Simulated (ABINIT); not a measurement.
Run report: LaS, phonon calculation (part 1 of 2)

LaS (2 atoms in the cell), computed with Kohn-Sham DFT of a periodic cell, LDA, JTH PAW LDA v2.0, no spin polarisation (ABINIT 10.8.3).

The structure derives from an entry of the Crystallography Open Database.

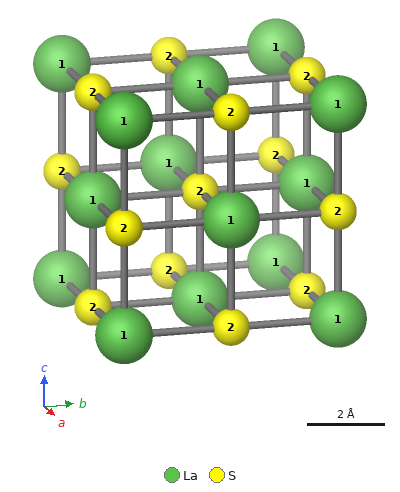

**Figure 1.** The input geometry (ball-and-stick view of the cell 4 times as large as that of the calculation, set on its symmetry axes, seen slightly off an axis; atoms are numbered from 1 in the order of the input). An atom can appear more than once, as a periodic image. Near neighbours in the periodic cell (some may lie outside the picture): La has 6 S at 2.93 Å; S has 6 La at 2.93 Å.

### The input
```
# Datasets
ndtset 2

# Pseudopotentials
pp_dirpath "./"
pseudos "La.LDA_PW-JTH.xml, S.LDA_PW-JTH.xml"

# Structure
acell 3*1.0 Angstrom
rprim
     0.0000000000     2.9270000000     2.9270000000
     2.9270000000     0.0000000000     2.9270000000
     2.9270000000     2.9270000000     0.0000000000
ntypat 2
znucl 57 16
natom 2
typat 1 2
xred
            0.0            0.0            0.0
            1/2            1/2            1/2

# Plane-wave basis
ecut 15.0
pawecutdg 30.0

# k points
ngkpt 4 4 4
nshiftk 4
shiftk
     0.5000000000     0.5000000000     0.5000000000
     0.5000000000     0.0000000000     0.0000000000
     0.0000000000     0.5000000000     0.0000000000
     0.0000000000     0.0000000000     0.5000000000

# Exchange and correlation
ixc 7

# Bands and occupations
nband 20
occopt 3
tsmear 0.00183747

# SCF cycle
nstep 80

# Output
prteig 0
prtebands 0
prtwf 0
prtden 0
prtpot 0

# Dataset 1: ground state
kptopt1 1
tolvrs1 1.0e-11
prtwf1 1
tolwfr1 1.0e-14
nbdbuf1 4
nline1 6

# Dataset 2: response at q = 0 to atomic displacements
rfphon2 1
rfatpol2 1 2
rfdir2 1 1 1
getwfk2 1
kptopt2 2
nqpt2 1
qpt2 0.0 0.0 0.0
tolvrs2 1.0e-9
```

### File mrgddb.in
```
merged_DDB
LaS
2
runo_DS1_DDB
runo_DS2_DDB
```

### File anaddb.abi
```
ddb_filepath "merged_DDB"
output_file "anaddb.abo"
outdata_prefix "ana"
asr 2
chneut 0
dipdip 0
dieflag 0
enunit 0
eivec 1
nph1l 1
qph1l 0.0 0.0 0.0 1.0
```

Run on 1 thread of Arm Neoverse V1, 112 GiB of memory available, shared host.

Launched with:
```bash
abinit run.abi > log 2>&1
mrgddb < mrgddb.in > mrgddb.log 2>&1
anaddb anaddb.abi > anaddb.log 2>&1
```

### What the program printed
```
.Version 10.8.3 of ABINIT
 DATASET    1 : space group Fm -3 m (#225); Bravais cF (face-center cubic)
================================================================================
 Values of the parameters that define the memory need for DATASET  1.
     intxc =       0    ionmov =       0      iscf =      17    lmnmax =      32
     lnmax =       8     mgfft =      30  mpssoang =       4    mqgrid =    3001
     natom =       2  nloc_mem =       2    nspden =       1   nspinor =       1
    nsppol =       1      nsym =      48    n1xccc =       1    ntypat =       2
    occopt =       3   xclevel =       1
       mpw =         945          nfft =       27000          nkpt =          10
 PAW method is used; the additional fine FFT grid is defined by:
   mgfftf=        40    nfftf =     64000
================================================================================
================================================================================

 DATASET    2 : space group Fm -3 m (#225); Bravais cF (face-center cubic)
================================================================================
 Values of the parameters that define the memory need for DATASET  2 (RF).
     intxc =       0      iscf =       7    lmnmax =      32     lnmax =       8
     mgfft =      30  mpssoang =       4    mqgrid =    3001     natom =       2
  nloc_mem =       2    nspden =       1   nspinor =       1    nsppol =       1
      nsym =      48    n1xccc =       1    ntypat =       2    occopt =       3
   xclevel =       1
      nfft =       27000          nkpt =         128
================================================================================
================================================================================

--------------------------------------------------------------------------------
------------- Echo of variables that govern the present computation ------------
--------------------------------------------------------------------------------
 -outvars: echo values of preprocessed input variables --------
            acell      1.8897261259E+00  1.8897261259E+00  1.8897261259E+00 Bohr
              amu      1.38905500E+02  3.20660000E+01
             ecut      1.50000000E+01 Hartree
           getwfk1          0
           getwfk2          1
             iscf1         17
             iscf2          7
              ixc           7
           jdtset        1    2
                       outvar_i_n : Printing only first  50 k-points.
           kptopt1          1
           kptopt2          2
         kptrlatt        4   -4    4     -4    4    4     -4   -4    4
          kptrlen      4.42498270E+01
            natom           2
            nband1         20
            nband2         20
           nbdbuf1          4
           nbdbuf2          2
           ndtset           2
            ngfft          30      30      30
          ngfftdg          40      40      40
             nkpt1         10
             nkpt2        128
            nline1          6
            nline2          4
             nqpt1          0
             nqpt2          1
            nstep          80
             nsym          48
           ntypat           2
                       prtocc : prtvol=0, do not print more k-points.
           occopt           3
        optdriver1          0
        optdriver2          1
        pawecutdg      3.00000000E+01 Hartree
           prtden           0
        prtebands           0
           prteig           0
            prtwf1          1
            prtwf2          0
           rfphon1          0
           rfphon2          1
            rprim      0.0000000000E+00  2.9270000000E+00  2.9270000000E+00
                       2.9270000000E+00  0.0000000000E+00  2.9270000000E+00
                       2.9270000000E+00  2.9270000000E+00  0.0000000000E+00
           shiftk      5.00000000E-01  5.00000000E-01  5.00000000E-01
          spgroup         225
           tolvrs1     1.00000000E-11
           tolvrs2     1.00000000E-09
           tolwfr1     1.00000000E-14
           tolwfr2     0.00000000E+00
           tsmear      1.83747000E-03 Hartree
            typat      1  2
           useylm           1
                       outvars : Printing only first  50 k-points.
           xangst      0.0000000000E+00  0.0000000000E+00  0.0000000000E+00
                       2.9270000000E+00  2.9270000000E+00  2.9270000000E+00
            xcart      0.0000000000E+00  0.0000000000E+00  0.0000000000E+00
                       5.5312283705E+00  5.5312283705E+00  5.5312283705E+00
             xred      0.0000000000E+00  0.0000000000E+00  0.0000000000E+00
                       5.0000000000E-01  5.0000000000E-01  5.0000000000E-01
            znucl       57.00000   16.00000

================================================================================

 chkinp: Checking input parameters for consistency, jdtset=   1.

 chkinp: Checking input parameters for consistency, jdtset=   2.

================================================================================
== DATASET  1 ==================================================================

--- !DatasetInfo
iteration_state: {dtset: 1, }
dimensions: {natom: 2, nkpt: 10, mband: 20, nsppol: 1, nspinor: 1, nspden: 1, mpw: 945, }
cutoff_energies: {ecut:  15.0, pawecutdg:  30.0, }
electrons: {nelect:   1.70000000E+01, charge:   0.00000000E+00, occopt:   3.00000000E+00, tsmear:   1.83747000E-03, }
meta: {optdriver: 0, ionmov: 0, optcell: 0, iscf: 17, paral_kgb: 0, }
...

 Exchange-correlation functional for the present dataset will be:
  LDA: Perdew-Wang 92 LSD fit to Ceperley-Alder data - ixc=7
  J.P.Perdew and Y.Wang, PRB 45, 13244 (1992)

 Real(R)+Recip(G) space primitive vectors, cartesian coordinates (Bohr,Bohr^-1):
 R(1)=  0.0000000  5.5312284  5.5312284  G(1)= -0.0903958  0.0903958  0.0903958
 R(2)=  5.5312284  0.0000000  5.5312284  G(2)=  0.0903958 -0.0903958  0.0903958
 R(3)=  5.5312284  5.5312284  0.0000000  G(3)=  0.0903958  0.0903958 -0.0903958
 Unit cell volume ucvol=  3.3845019E+02 bohr^3
 Angles (23,13,12)=  6.00000000E+01  6.00000000E+01  6.00000000E+01 degrees

 Coarse grid specifications (used for wave-functions):

 getcut: wavevector=  0.0000  0.0000  0.0000  ngfft=  30  30  30
         ecut(hartree)=     15.000   => boxcut(ratio)=   2.20220

 getcut : COMMENT -
  Note that boxcut > 2.2 ; recall that boxcut=Gcut(box)/Gcut(sphere) = 2
  is sufficient for exact treatment of convolution.
  Such a large boxcut is a waste : you could raise ecut
  e.g. ecut=   18.186248 Hartrees makes boxcut=2

 Fine grid specifications (used for densities):

 getcut: wavevector=  0.0000  0.0000  0.0000  ngfft=  40  40  40
         ecut(hartree)=     30.000   => boxcut(ratio)=   2.07395

--- Pseudopotential description ------------------------------------------------
- pspini: atom type   1  psp file is ./La.LDA_PW-JTH.xml
 Pseudopotential format is: paw10
 basis_size (lnmax)=  8 (lmn_size= 32), orbitals=   0   0   1   1   2   2   3   3
 Spheres core radius: rc_sph= 2.51647158
 Shapefunction is SIN type: shapef(r)=[sin(pi*r/rshp)/(pi*r/rshp)]**2
 Radius for shape functions =  1.95079210
 Compensation charge density is not taken into account in XC energy/potential

- pspini: atom type   2  psp file is ./S.LDA_PW-JTH.xml
 Pseudopotential format is: paw10
 basis_size (lnmax)=  4 (lmn_size=  8), orbitals=   0   0   1   1
 Spheres core radius: rc_sph= 1.90380259
 Shapefunction is SIN type: shapef(r)=[sin(pi*r/rshp)/(pi*r/rshp)]**2
 Radius for shape functions =  1.40128485
 Compensation charge density is not taken into account in XC energy/potential

   1.13360276E+03                                ecore*ucvol(ha*bohr**3)
--------------------------------------------------------------------------------

================================================================================

--- !BeginCycle
iteration_state: {dtset: 1, }
solver: {iscf: 17, nstep: 80, nline: 6, wfoptalg: 10, }
tolerances: {tolwfr: 1.00E-14, tolvrs: 1.00E-11, }
...

     iter   Etot(hartree)      deltaE(h)  residm     nres2
 ETOT  1  -42.557000353582    -4.256E+01 1.964E-01 8.304E-01
 ETOT  2  -42.717338331485    -1.603E-01 3.993E-05 2.111E-01
 ETOT  3  -42.716313622971     1.025E-03 1.669E-04 2.979E-02
 ETOT  4  -42.716214306672     9.932E-05 2.844E-05 2.453E-03
 ETOT  5  -42.716213561045     7.456E-07 3.275E-07 2.145E-04
 ETOT  6  -42.716213711533    -1.505E-07 2.026E-07 7.792E-06
 ETOT  7  -42.716213713741    -2.209E-09 1.013E-08 2.921E-07
 ETOT  8  -42.716213714904    -1.163E-09 3.183E-10 2.553E-08
 ETOT  9  -42.716213715085    -1.811E-10 2.277E-11 4.360E-09
 ETOT 10  -42.716213715100    -1.497E-11 1.110E-11 1.826E-10
 ETOT 11  -42.716213715101    -7.248E-13 1.342E-13 1.683E-11
 ETOT 12  -42.716213715101    -3.553E-14 2.817E-14 7.058E-13
 ETOT 13  -42.716213715101    -7.816E-14 9.533E-15 5.577E-14

 At SCF step   13  max residual=  9.53E-15 < tolwfr=  1.00E-14 AND nres2   =  5.58E-14 < tolvrs=  1.00E-11 =>converged.

 Cartesian components of stress tensor (hartree/bohr^3)
  sigma(1 1)=  1.17876951E-04  sigma(3 2)=  0.00000000E+00
  sigma(2 2)=  1.17876951E-04  sigma(3 1)=  0.00000000E+00
  sigma(3 3)=  1.17876951E-04  sigma(2 1)=  0.00000000E+00

--- !ResultsGS
iteration_state: {dtset: 1, }
comment   : Summary of ground state results
lattice_vectors:
- [  0.0000000,   5.5312284,   5.5312284, ]
- [  5.5312284,   0.0000000,   5.5312284, ]
- [  5.5312284,   5.5312284,   0.0000000, ]
lattice_lengths: [   7.82234,    7.82234,    7.82234, ]
lattice_angles: [ 60.000,  60.000,  60.000, ] # degrees, (23, 13, 12)
lattice_volume:   3.3845019E+02
convergence: {deltae: -7.816E-14, res2:  5.577E-14, residm:  9.533E-15, diffor: null, }
etotal    :  -4.27162137E+01
entropy   :   0.00000000E+00
fermie    :   2.28822708E-01
cartesian_stress_tensor: # hartree/bohr^3
- [  1.17876951E-04,   0.00000000E+00,   0.00000000E+00, ]
- [  0.00000000E+00,   1.17876951E-04,   0.00000000E+00, ]
- [  0.00000000E+00,   0.00000000E+00,   1.17876951E-04, ]
pressure_GPa:  -3.4681E+00
xred      :
- [  0.0000E+00,   0.0000E+00,   0.0000E+00, La]
- [  5.0000E-01,   5.0000E-01,   5.0000E-01,  S]
cartesian_forces: # hartree/bohr
- [ -0.00000000E+00,  -0.00000000E+00,  -0.00000000E+00, ]
- [ -0.00000000E+00,  -0.00000000E+00,  -0.00000000E+00, ]
force_length_stats: {min:   0.00000000E+00, max:   0.00000000E+00, mean:   0.00000000E+00, }
...

 Integrated electronic density in atomic spheres:
 ------------------------------------------------
 Atom  Sphere_radius  Integrated_density
    1        2.51647          7.95000489
    2        1.90380          3.58586137

================================================================================

 ----iterations are completed or convergence reached----

 Mean square residual over all n,k,spin=   42.627E-16; max=  95.330E-16
 reduced coordinates (array xred) for    2 atoms
       0.000000000000      0.000000000000      0.000000000000
       0.500000000000      0.500000000000      0.500000000000
 rms dE/dt=  0.0000E+00; max dE/dt=  0.0000E+00; dE/dt below (all hartree)
    1       0.000000000000      0.000000000000      0.000000000000
    2       0.000000000000      0.000000000000      0.000000000000

 cartesian coordinates (angstrom) at end:
    1      0.00000000000000     0.00000000000000     0.00000000000000
    2      2.92700000000000     2.92700000000000     2.92700000000000

 cartesian forces (hartree/bohr) at end:
    1     -0.00000000000000    -0.00000000000000    -0.00000000000000
    2     -0.00000000000000    -0.00000000000000    -0.00000000000000
 frms,max,avg= 0.0000000E+00 0.0000000E+00   0.000E+00  0.000E+00  0.000E+00 h/b

 cartesian forces (eV/Angstrom) at end:
    1     -0.00000000000000    -0.00000000000000    -0.00000000000000
    2     -0.00000000000000    -0.00000000000000    -0.00000000000000
 frms,max,avg= 0.0000000E+00 0.0000000E+00   0.000E+00  0.000E+00  0.000E+00 e/A
 length scales=  1.889726125908  1.889726125908  1.889726125908 bohr
              =  1.000000000000  1.000000000000  1.000000000000 angstroms
 Fermi (or HOMO) energy (hartree) =   0.22882   Average Vxc (hartree)=  -0.39376
 Eigenvalues (hartree) for nkpt=  10  k points:
 kpt#   1, nband= 20, wtk=  0.09375, kpt= -0.1250 -0.2500  0.0000 (reduced coord)
  -0.98407   -0.39882   -0.38031   -0.37959   -0.25285    0.05408    0.09256    0.09640
   0.21326    0.26902    0.27240    0.28655    0.28969    0.29531    0.30480    0.30966
   0.31627    0.32417    0.33599    0.33866
      occupation numbers for kpt#   1
   2.00000    2.00000    2.00000    2.00000    2.00000    2.00000    2.00000    2.00000
   1.99958    0.00000    0.00000    0.00000    0.00000    0.00000    0.00000    0.00000
   0.00000    0.00000    0.00000    0.00000
 prteigrs : prtvol=0 or 1, do not print more k-points.
```
